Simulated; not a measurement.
# PtTe: Eliashberg function

PtTe, trigonal, space group R3̄m (No. 166), a = 3.961 Å and c = 19.883 Å. Computed with PBEsol: phonons by linear response on 3 × 3 × 3 wavevectors and couplings interpolated to a 24 × 24 × 24 mesh, at the computed lattice constants.

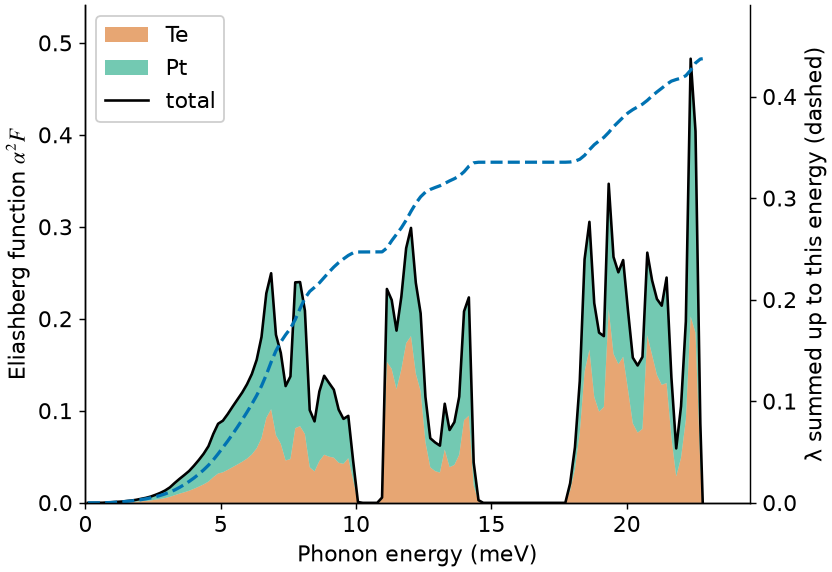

α²F counts the phonons at each energy, weighted by how strongly they scatter electrons at the Fermi level; λ is twice the integral of α²F(ω)/ω. The dashed line ends at λ = 0.44. Half of it comes from phonons under 8.7 meV, although α²F peaks at 22.4 meV: each phonon counts with one over its energy. Pt accounts for 54 % of λ. The logarithmic mean of the phonon energies, weighted by the coupling, is 9.4 meV. With μ* = 0.1 for the Coulomb repulsion the Allen–Dynes formula turns these numbers into a superconducting transition near 0.7 K, an estimate that depends strongly on λ and μ*. The density of states at the Fermi level is 0.93 per eV, spin and cell.

Spin–orbit coupling is left out; with Pt in the crystal it can change these values noticeably.

Cost of the run (DFPT phonons and electron-phonon coupling, PBEsol, TePt, 4 atoms, k-mesh 15×15×15, cutoff 420 eV, q-mesh 3×3×3, dense mesh 24×24×24): 5.9 min of wall time on 1 × NVIDIA GB200 (shared by up to 2 runs) with 16 threads of Arm Neoverse V2, shared host.
